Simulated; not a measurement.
# CH₄FNOSi: trial inputs and their diagnosis

Aim: try 2 inputs for CH₄FNOSi as typed, read how each ends, and find what has to change.

The runs use an electronic-structure code, Gaussian basis; the settings change from run to run.

## 1. The molecule

An earlier PBE0-D4 in a triple-zeta def2 set relaxation fixed the geometry.

SMILES `O[SiH2]/N=C/F`, 9 atoms, charge 0, spin multiplicity 1.

Atoms are counted from 1 here; the program's logs count them from 0.

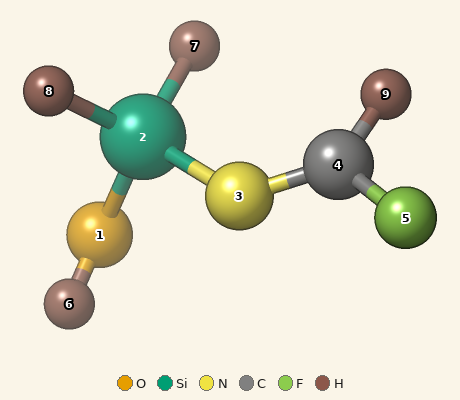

The structure; oxygen amber, silicon teal, nitrogen yellow, carbon grey, fluorine green, hydrogen brown; atoms are numbered from 1 in the order of the file.

## 2. Try 1

File in.yaml:

```yaml
crystal:
  periodic: [false, false, false]
  atoms:
    - {symbol: O, position_ang: [-1.008232, 1.163570, 1.481955]}
    - {symbol: Si, position_ang: [-0.245830, -0.176827, 0.934713]}
    - {symbol: N, position_ang: [-0.220744, -0.160660, -0.797651]}
    - {symbol: C, position_ang: [0.777136, -0.209262, -1.521695]}
    - {symbol: F, position_ang: [0.674086, -0.177891, -2.853446]}
    - {symbol: H, position_ang: [-1.885693, 1.346622, 1.142162]}
    - {symbol: H, position_ang: [1.114714, -0.128183, 1.527089]}
    - {symbol: H, position_ang: [-0.951377, -1.423502, 1.317478]}
    - {symbol: H, position_ang: [1.834539, -0.280069, -1.247705]}
basis:
  gaussian: {orbitals: aug-cc-pVTZ, nuclear_model: gaussian}
magnetization: {spin_polarized: true, initial_magnetization: 0}
hamiltonian: {xc: {name: B2PLYP}, dispersion: d2}
output: {forces: true}
```

Command:

```sh
$ dft run in.yaml --threads 2 --pin off --events-out ev --progress --plain --max-ram 4352MiB
```

Output:

```text
Error: YAML parse error: error: line 16 column 47: hamiltonian.dispersion: `d2` is not `none`, `rvv10`, `d3bj`, `d3bjatm`, `d4` or a map `{method: …, s8: …, a1: …, a2_bohr: …}` (numbers without units, a2 in bohr) or `{method: …, functional: …}`
  --> <input>:16:47
   |
14 |   gaussian: {orbitals: aug-cc-pVTZ, nuclear_model: gaussian}
15 | magnetization: {spin_polarized: true, initial_magnetization: 0}
16 | hamiltonian: {xc: {name: B2PLYP}, dispersion: d2}
   |                                               ^ hamiltonian.dispersion: `d2` is not `none`, `rvv10`, `d3bj`, `d3bjatm`, `d4` or a map `{method: …, s8: …, a1: …, a2_bohr: …}` (numbers without units, a2 in bohr) or `{method: …, functional: …}`
17 | output: {forces: true}
   |
```

Run time: 0.05 s. Hardware: 2 threads of Arm Neoverse V1, shared host.

Diagnosis: Refused before any calculation. d2 isn't among the dispersion terms that the program offers. Cure: name d3bj, d3bjatm, d4 or rvv10, or leave the key out.

## 3. Try 2

File in.yaml:

```yaml
crystal:
  periodic: [false, false, false]
  atoms:
    - {symbol: O, position_ang: [-1.008232, 1.163570, 1.481955]}
    - {symbol: Si, position_ang: [-0.245830, -0.176827, 0.934713]}
    - {symbol: N, position_ang: [-0.220744, -0.160660, -0.797651]}
    - {symbol: C, position_ang: [0.777136, -0.209262, -1.521695]}
    - {symbol: F, position_ang: [0.674086, -0.177891, -2.853446]}
    - {symbol: H, position_ang: [1.164714, 0.171817, 1.577089]}
    - {symbol: H, position_ang: [1.114714, -0.128183, 1.527089]}
    - {symbol: H, position_ang: [-0.951377, -1.423502, 1.317478]}
    - {symbol: H, position_ang: [1.834539, -0.280069, -1.247705]}
basis:
  gaussian: {orbitals: aug-cc-pVDZ}
magnetization: {spin_polarized: true, initial_magnetization: 2}
hamiltonian: {xc: {name: PBE0}}
output: {forces: true}
```

The command is unchanged.

Output, shortened:

```text
Functional definition: PBE0
  name "PBE0"
  cite "Adamo & Barone, J. Chem. Phys. 110, 6158 (1999) doi:10.1063/1.478522"
  cite "Perdew, Burke & Ernzerhof, Phys. Rev. Lett. 77, 3865 (1996) doi:10.1103/PhysRevLett.77.3865"
  parent pbe
[...]
1507 factors; integrals over basis functions are off by at most 5.4e-4 eV
[...]
mean field -15203.03913186 eV, -558.7013831057 hartree, gradient 1.1e-5 eV, S^2 2.006974; 7 other end points of the search recorded, 0 dependent functions left out
[...]
reference -15203.03919895 eV, -558.7013855713 hartree; 25, 23 occupied and 130, 132 virtual orbitals, 1507 factors
Total energy: -15203.03919895 eV, -558.7013855713 hartree
Atom 0 at    -1.008232     1.163570     1.481955 Å, force    -0.032882     1.152690     0.804064 eV/Å
Atom 1 at    -0.245830    -0.176827     0.934713 Å, force    -3.998035    -4.718084    -3.002592 eV/Å
Atom 2 at    -0.220744    -0.160660    -0.797651 Å, force    -0.917879     0.899472    -0.653016 eV/Å
Atom 3 at     0.777136    -0.209262    -1.521695 Å, force     0.669209     0.083024    -0.138263 eV/Å
Atom 4 at     0.674086    -0.177891    -2.853446 Å, force    -0.092074    -0.107256    -0.258248 eV/Å
Atom 5 at     1.164714     0.171817     1.577089 Å, force    20.747739   110.854434    19.522233 eV/Å
Atom 6 at     1.114714    -0.128183     1.527089 Å, force   -15.042270  -108.082242   -16.698452 eV/Å
Atom 7 at    -0.951377    -1.423502     1.317478 Å, force    -1.573289    -0.030236     0.403048 eV/Å
Atom 8 at     1.834539    -0.280069    -1.247705 Å, force     0.239481    -0.051803     0.021227 eV/Å
Dipole moment:     0.653959    -0.017882     0.210308 e Å
```

It took 24 s on 2 threads of Arm Neoverse V1, shared host; peak memory 0.54 GiB.

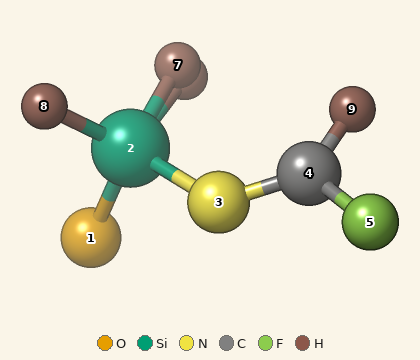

The geometry of this input.

Diagnosis: The run converged, but a converged run isn't a right one. One atom was put on top of another. The shortest distance is 0.31 Å (H6–H7), against 0.96 Å in the relaxed molecule. It also asks for charge 0 and multiplicity 3, another species or state than the molecule above. Its energy is no property of the relaxed molecule. Cure: restore the atom's position, and set charge and spin to those of the species named.

## 4. How the tries ended

```tsv
try	level	ended	cause	time
1	B2PLYP/aug-cc-pVTZ	refused	d2 isn't among the dispersion terms that the program offers	0.05 s
2	PBE0/aug-cc-pVDZ	converged	one atom was put on top of another	24 s
```

**Reading.** 1 refused, 1 converged. A refusal costs next to no computing time. The dangerous case is the input that converges on a wrong geometry, charge, spin, basis or grid: often only a look at the input shows it.
